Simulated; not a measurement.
# Single-point calculation of In8P8N (charge −2) (part 1 of 2)

System: In8P8N (defect cell, 17 atoms in the cell, total charge −2).
Method: DFT, PBE, plane waves, PAW, spin-polarised.

The structure derives from a Materials Project entry. Figures and captions count atoms from 1; the log counts them from 0 in places.

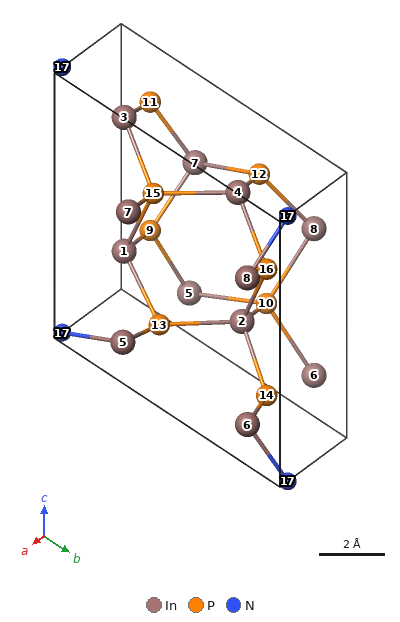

**Figure 1.** The structure (ball-and-stick view of the cell of the calculation, seen slightly off an axis; atoms are numbered from 1 in the order of the input). An atom can appear more than once, as a periodic image. Near neighbours in the periodic cell (some may lie outside the picture): In has 4 P at 2.51 to 2.61 Å; In has 1 N at 2.28 Å and 4 P at 2.61 to 2.76 Å; P has 4 In at 2.51 to 2.76 Å; N has 3 In at 2.28 Å.

The input:
```yaml
crystal:
  lattice:
    - [0.0, 0.0, -6.905050051]
    - [-4.2062756311, 7.2854831037, 0.0]
    - [8.4125512622, 0.0, 0.0]
  atoms:
    - { symbol: In, position: [0.5138356628, 0.1652099324, 0.3304198648] }
    - { symbol: In, position: [0.4406882769, 0.6666666667, 0.3333333333] }
    - { symbol: In, position: [0.5138356628, 0.1652099324, 0.8347900676] }
    - { symbol: In, position: [0.5138356628, 0.6695801352, 0.8347900676] }
    - { symbol: In, position: [0.9842512506, 0.298226086, 0.149113043], spin: 0.1 }
    - { symbol: In, position: [0.9842512506, 0.850886957, 0.149113043], spin: 0.1 }
    - { symbol: In, position: [1.0186632452, 0.3333333333, 0.6666666667] }
    - { symbol: In, position: [0.9842512506, 0.850886957, 0.701773914], spin: 0.1 }
    - { symbol: P, position: [0.1452264418, 0.1720124002, 0.3440248003], spin: 0.1 }
    - { symbol: P, position: [0.0746320616, 0.6666666667, 0.3333333333] }
    - { symbol: P, position: [0.1452264418, 0.1720124002, 0.8279875998], spin: 0.1 }
    - { symbol: P, position: [0.1452264418, 0.6559751997, 0.8279875998], spin: 0.1 }
    - { symbol: P, position: [0.6093554918, 0.3493839499, 0.174691975], spin: 0.1 }
    - { symbol: P, position: [0.6093554918, 0.825308025, 0.174691975], spin: 0.1 }
    - { symbol: P, position: [0.6452370079, 0.3333333333, 0.6666666667] }
    - { symbol: P, position: [0.6093554918, 0.825308025, 0.6506160501], spin: 0.1 }
    - { symbol: "N", position: [0.8841934391, 0.0, 0.0], spin: 0.1 }
  host:
    lattice:
      - [4.2062756311, 0.0, 0.0]
      - [-2.1031378155, 3.6427415518, 0.0]
      - [0.0, 0.0, 6.905050051]
    atoms:
      - { symbol: In, position: [0.6666666667, 0.3333333333, 0.5001684391] }
      - { symbol: In, position: [0.3333333333, 0.6666666667, 0.0001684391] }
      - { symbol: P, position: [0.6666666667, 0.3333333333, 0.8748325609] }
      - { symbol: P, position: [0.3333333333, 0.6666666667, 0.3748325609] }
total_charge: -2
basis:
  ecutwfc: 420
  xc_grid: 2
kpoints:
  mp_grid: { grid: [4, 4, 4], shift: [0.0, 0.0, 0.0] }
hamiltonian:
  xc: pbe
scf:
  occupations: { method: gaussian, width: 0.01 }
  convergence: { dr2_threshold: 1.0e-08 }
output:
  forces: true
  eigenvalues: true
magnetization:
  spin_polarized: true
```

Run on 4 threads of Oxide Virtual Turin-like (Zen 5), 32 GiB of memory available, shared host.

Run as:
```bash
dft run input.yaml --threads 4 --pin off --max-ram 10240MiB --backend cpu --events-out ev --progress --plain --runs-dir out
```

Log:
```
Engine: dft, x86_64-unknown-linux-gnu
Pseudopotentials: kind: paw
Pseudopotential: In, paw, valence charge 13, recommended cutoff 420 eV (normal), In.paw
Pseudopotential: P, paw, valence charge 5, recommended cutoff 420 eV (normal), P.paw
Pseudopotential: N, paw, valence charge 5, recommended cutoff 420 eV (normal), N.paw
Functional definition: PBE
  parameter kappa = 0.804
  parameter beta = 0.06672455060314922
  exchange = pbe_x(kappa = kappa, mu = beta*pi^2/3)
  correlation = pbe_c(beta = beta)
Crystal: 17 atoms, lattice volume = 423.207 Å³
Basis set: ecut = 420 eV, 8273 PW (Γ), exchange–correlation on 96×120×120 points (8 copies of the dense FFT grid, shifted against one another)
Bands: 93, of which v1, the nominal top of the filled ones, is band 76 counted from 1 (75 counted from 0)
Symmetry: 6 space group operations
Space group: P3m1 (ITA 156), of the structure as read, at distance tolerance 7.5e-5 Å
Magnetic group: BNS 156.49 (UNI 1279), of the structure as read, at distance tolerance 7.5e-5 Å
k-points: 13 of 64 (time reversal used)
Non-local potential: In, projectors of the file, l = 0: 2, l = 1: 2, l = 2: 2, l = 3: 2
Non-local potential: P, projectors of the file, l = 0: 2, l = 1: 2, l = 2: 2
Non-local potential: N, projectors of the file, l = 0: 2, l = 1: 2, l = 2: 1
PAW form: soft (Blöchl's): semilocal exchange-correlation on the pseudo side does not see the compensation charge
PAW one-centre angular grid: In, 590 points (default); XC on 64 Gauss nodes
PAW one-centre angular grid: P, 110 points (default); XC on 64 Gauss nodes
PAW one-centre angular grid: N, 110 points (default); XC on 64 Gauss nodes
Initial density: superposition of atomic densities (chi_scale 0.1, normalization cell, long waves kept (reshape's long-wave potential 0.23 eV rms))
Starting moments: Σ|m| = 1 μB on 10 of 17 sites
Initial wavefunctions: pseudopotential atomic-orbital guess
Functional: x = pbe(κ = 0.804, μ = 0.2195149727645171), c = pbe(β = 0.06672455060314922)
SCF iter   1: F=—  HF=-51203.480359 eV  |F-HF|=—  |Δ(HF+E_count)|=         —  Δρ=2.56e-2 (↑2.56e-2 ↓2.55e-2)  dr2=2.39e1  dr2_m=2.60e-2  M=0.094 μB ∫|m|=0.221 μB  β_m=0.30  ethr=3.10e-3  ⟨swp⟩=7.4  Hψ=9985  notcnv=0  defer=5
preconditioner: auto → Resta (q_TF=auto, 2.298 Å⁻¹)  ε∞=4.5  [insulator: Δε(μ)=0.024 eV  Ē_g=11.891 eV  σ=0.010 eV  W_gap=0.68  n_scr=82 (ndim 8)  ℏωp=22.2 eV  f_vac=0.000  D(μ)=8.66/eV (n_scr^D=46)  ε∞_Penn≈4.5]
spin=Collinear: Resta preconditioning applied to the charge; magnetization (m = ρ↑ − ρ↓) channel mixes plain (no charge-response kernel on spin).
SCF iter   2: F=—  HF=-51198.790995 eV  |F-HF|=—  |Δ(HF+E_count)|=    4.69e0  Δρ=1.59e-2 (↑1.59e-2 ↓1.49e-2)  dr2=6.87e0  dr2_m=3.25e-2  M=0.441 μB ∫|m|=0.468 μB  β_m=0.30  ethr=3.10e-3  ⟨swp⟩=4.2  Hψ=5727  notcnv=0  defer=260
SCF iter   3: F=—  HF=-51197.093440 eV  |F-HF|=—  |Δ(HF+E_count)|=    1.70e0  Δρ=9.00e-3 (↑7.84e-3 ↓9.00e-3)  dr2=1.23e0  dr2_m=2.90e-2  M=0.504 μB ∫|m|=0.526 μB  β_m=0.30  ethr=3.10e-3  ⟨swp⟩=3.9  Hψ=4936  notcnv=0  defer=272
SCF iter   4: F=—  HF=-51196.973973 eV  |F-HF|=—  |Δ(HF+E_count)|=   1.19e-1  Δρ=6.25e-3 (↑6.25e-3 ↓5.69e-3)  dr2=2.30e-1  dr2_m=5.09e-2  M=0.720 μB ∫|m|=0.733 μB  β_m=0.30  ethr=8.13e-4  ⟨swp⟩=4.0  Hψ=4729  notcnv=0  defer=272
SCF iter   5: F=—  HF=-51196.989181 eV  |F-HF|=—  |Δ(HF+E_count)|=   1.52e-2  Δρ=5.61e-3 (↑3.87e-3 ↓5.61e-3)  dr2=3.96e-2  dr2_m=8.41e-2  M=0.948 μB ∫|m|=0.962 μB  β_m=0.30  ethr=1.52e-4  ⟨swp⟩=3.4  Hψ=5007  notcnv=0  defer=273
SCF iter   6: F=—  HF=-51197.022854 eV  |F-HF|=—  |Δ(HF+E_count)|=   3.37e-2  Δρ=4.69e-3 (↑3.81e-3 ↓4.69e-3)  dr2=1.03e-2  dr2_m=6.84e-2  M=1.000 μB ∫|m|=1.022 μB  β_m=0.30  ethr=2.62e-5  ⟨swp⟩=2.7  Hψ=3560  notcnv=0  defer=274
SCF iter   7: F=—  HF=-51197.051342 eV  |F-HF|=—  |Δ(HF+E_count)|=   2.85e-2  Δρ=3.70e-3 (↑3.34e-3 ↓3.70e-3)  dr2=2.94e-3  dr2_m=4.74e-2  M=1.000 μB ∫|m|=1.032 μB  β_m=0.30  ethr=6.85e-6  ⟨swp⟩=3.1  Hψ=4082  notcnv=0  defer=274
SCF iter   8: F=—  HF=-51197.071072 eV  |F-HF|=—  |Δ(HF+E_count)|=   1.97e-2  Δρ=3.56e-3 (↑2.74e-3 ↓3.56e-3)  dr2=4.49e-3  dr2_m=3.83e-2  M=1.000 μB ∫|m|=1.042 μB  β_m=0.30  ethr=1.95e-6  ⟨swp⟩=3.2  Hψ=4416  notcnv=0  defer=270
SCF iter   9: F=—  HF=-51197.087013 eV  |F-HF|=—  |Δ(HF+E_count)|=   1.59e-2  Δρ=3.32e-3 (↑2.35e-3 ↓3.32e-3)  dr2=5.61e-3  dr2_m=3.09e-2  M=1.000 μB ∫|m|=1.051 μB  β_m=0.30  ethr=1.95e-6  ⟨swp⟩=2.9  Hψ=4352  notcnv=0  defer=270
SCF iter  10: F=—  HF=-51197.099644 eV  |F-HF|=—  |Δ(HF+E_count)|=   1.26e-2  Δρ=2.58e-3 (↑1.95e-3 ↓2.58e-3)  dr2=2.93e-3  dr2_m=1.98e-2  M=1.000 μB ∫|m|=1.059 μB  β_m=0.30  ethr=1.95e-6  ⟨swp⟩=2.9  Hψ=4206  notcnv=0  defer=270
SCF iter  11: F=—  HF=-51197.107507 eV  |F-HF|=—  |Δ(HF+E_count)|=   7.86e-3  Δρ=1.91e-3 (↑1.91e-3 ↓1.72e-3)  dr2=1.45e-4  dr2_m=1.28e-2  M=1.000 μB ∫|m|=1.065 μB  β_m=0.30  ethr=1.94e-6  ⟨swp⟩=2.5  Hψ=3958  notcnv=0  defer=270
Mixer restart at iter 11: flushing history
spin-set hold released at iteration 11 (site moments contracting): the magnetisation degrees of freedom join the quasi-Newton model from the next iteration; the mixer history was flushed
SCF iter  12: F=—  HF=-51197.112740 eV  |F-HF|=—  |Δ(HF+E_count)|=   5.23e-3  Δρ=1.47e-3 (↑1.45e-3 ↓1.47e-3)  dr2=1.66e-4  dr2_m=8.25e-3  M=1.000 μB ∫|m|=1.071 μB  β_m=0.61  ethr=9.59e-8  ⟨swp⟩=3.3  Hψ=4845  notcnv=0  defer=270
SCF iter  13: F=—  HF=-51197.122523 eV  |F-HF|=—  |Δ(HF+E_count)|=   9.78e-3  Δρ=6.22e-4 (↑6.22e-4 ↓3.01e-4)  dr2=3.87e-3  dr2_m=2.43e-4  M=1.000 μB ∫|m|=1.091 μB  β_m=0.53  ethr=9.59e-8  ⟨swp⟩=4.7  Hψ=6375  notcnv=0  defer=270
SCF iter  14: F=—  HF=-51197.122214 eV  |F-HF|=—  |Δ(HF+E_count)|=   3.10e-4  Δρ=1.21e-4 (↑1.21e-4 ↓8.07e-5)  dr2=1.69e-4  dr2_m=1.58e-5  M=1.000 μB ∫|m|=1.096 μB  β_m=0.68  ethr=9.59e-8  ⟨swp⟩=3.7  Hψ=5215  notcnv=0  defer=270
SCF iter  15: F=—  HF=-51197.122194 eV  |F-HF|=—  |Δ(HF+E_count)|=   1.96e-5  Δρ=3.33e-5 (↑3.33e-5 ↓3.03e-5)  dr2=1.53e-5  dr2_m=2.38e-6  M=1.000 μB ∫|m|=1.097 μB  β_m=0.83  ethr=9.59e-8  ⟨swp⟩=2.2  Hψ=3183  notcnv=0  defer=267
SCF iter  16: F=—  HF=-51197.122171 eV  |F-HF|=—  |Δ(HF+E_count)|=   2.28e-5  Δρ=9.38e-6 (↑6.73e-6 ↓9.38e-6)  dr2=1.57e-6  dr2_m=7.63e-8  M=1.000 μB ∫|m|=1.097 μB  β_m=0.82  ethr=1.02e-8  ⟨swp⟩=2.5  Hψ=3780  notcnv=0  defer=267
SCF iter  17: F=—  HF=-51197.122029 eV  |F-HF|=—  |Δ(HF+E_count)|=   1.42e-4  Δρ=3.49e-6 (↑2.13e-6 ↓3.49e-6)  dr2=1.39e-7  dr2_m=8.94e-9  M=1.000 μB ∫|m|=1.097 μB  β_m=0.91  ethr=1.04e-9  ⟨swp⟩=3.0  Hψ=3351  notcnv=0  defer=267
SCF iter  18: F=—  HF=-51197.122029 eV  |F-HF|=—  |Δ(HF+E_count)|=   9.64e-8  Δρ=6.94e-7 (↑6.02e-7 ↓6.94e-7)  dr2=1.05e-8  dr2_m=1.53e-10  M=1.000 μB ∫|m|=1.097 μB  β_m=0.92  ethr=9.23e-11  ⟨swp⟩=2.7  Hψ=3802  notcnv=0  defer=267
SCF iter  19: F=-51197.122029 eV  HF=-51197.122029 eV  |F-HF|=5.89e-10  |Δ(HF+E_count)|=   7.02e-9  Δρ=2.19e-7 (↑2.15e-7 ↓2.19e-7)  dr2=1.20e-9  dr2_m=1.94e-11  M=1.000 μB ∫|m|=1.097 μB  ethr=6.62e-12  ⟨swp⟩=14.7  Hψ=12101  notcnv=0
SCF 1 converged in 19 iterations: F = -51197.122029 eV  dr2 = 1.20e-9
  greatest PAW one-centre occupation: 0.985 electrons in one spin orbital (limit 2), on the In atom at site 7 (counted from 0), in its partial waves of l = 2
```

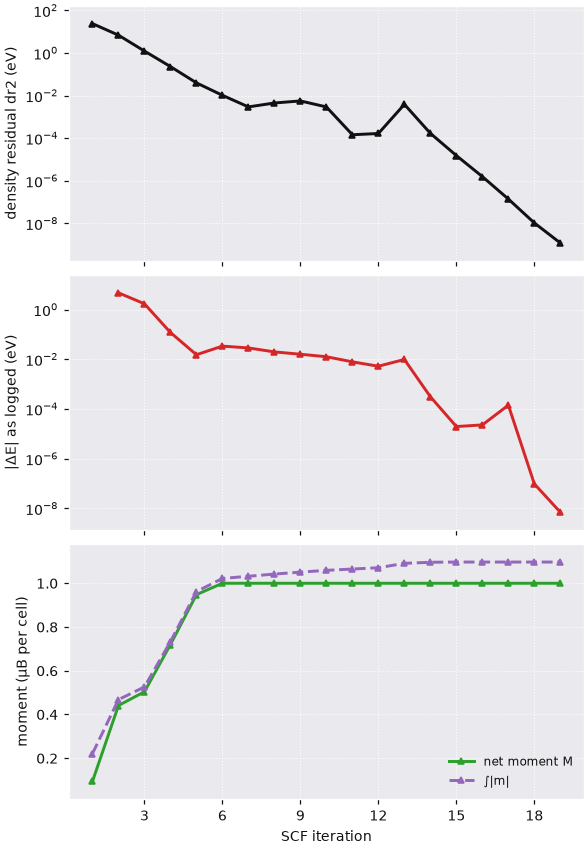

**Figure 2.** Convergence of the self-consistent field: density residual dr2, size of the energy change and magnetic moment against the SCF iteration. The residual comes down, with one marked jump up, by a factor of about 25, at step 13. The net moment goes from 0.1 to 1.0 μB per cell.

```
SCF converged after 19 iterations
Magnetization: 1.0000 μB (76.0000 up, 75.0000 down)
Absolute magnetization: 1.0985 μB (∫|ρ↑−ρ↓|, with the PAW one-centre terms)
Spin contamination: 0.0144 ħ² per cell (⟨S²⟩ above its minimum at these occupations)
Per-site moments (μB) at R_I (Å): [(0.0011040355994323971, 1.0507176660025614), (0.004866048734890221, 1.0426500513520296), (0.0011040355994323403, 1.0507176660025614), (0.0011040355994324093, 1.0507176660025614), (0.00029458310953298246, 0.9404697525176796), (0.00029458310953280915, 0.9404697525176794), (0.0030455975138665064, 1.0344686151203284), (0.00029458310953271445, 0.9404697525176797), (0.026872607451246776, 1.0344686151203288), (0.015356378657505249, 1.0426500513520296), (0.026872607451246717, 1.0344686151203284), (0.026872607451246824, 1.0344686151203286), (0.011424015884730583, 1.0582579207554408), (0.011424015884730672, 1.0582579207554408), (0.007542801587593058, 1.0636423293016548), (0.011424015884730696, 1.0582579207554401), (0.6459797035082476, 0.9404697525176794)]
Free energy (F): -51197.122029 eV
Harris-Foulkes:  -51197.122029 eV  (|F-HF|=5.89e-10)
```

The run behind this (17 atoms in its input) took 45 s of wall time on 4 threads of virtual AMD Turin (Zen 5). The machine was shared, and the program was a development build.
